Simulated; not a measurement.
# Relaxation around Na on the Al site in Al₂O₃

Na on the Al site in Al₂O₃, a crystal with space group R3̄c: charge state +1, in a supercell of 80 atoms whose total spin moment was set to 1 μB. The atoms were relaxed with PBEsol.

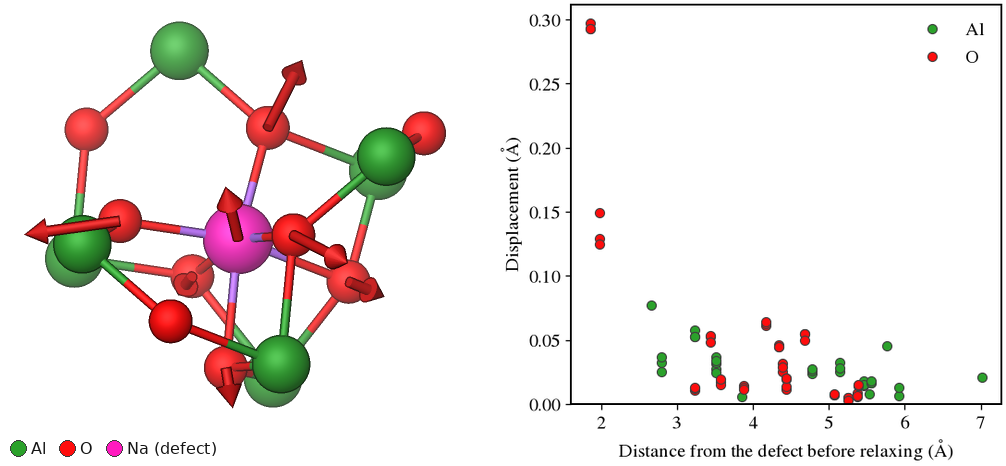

Left: the surroundings of the defect before relaxing, with arrows 5 times as long as the displacements. Right: how far each other atom moves.

The nearest neighbours of the Na atom are six O. Their distance from it grows from 1.92 to 2.16 Å on average. Na itself leaves the site's centre by 0.20 Å. The largest displacement of another atom is 0.30 Å; beyond 4.8 Å, half the shortest distance between a defect and its periodic image, no atom moves by more than 0.05 Å.

Measured cost: 4.8 min on 4 threads of Arm Neoverse V2, shared host (relaxation of atoms, PBEsol, spin-polarised, NaAl31O48, 80 atoms, charge +1, k-mesh 1×1×1, cutoff 420 eV).
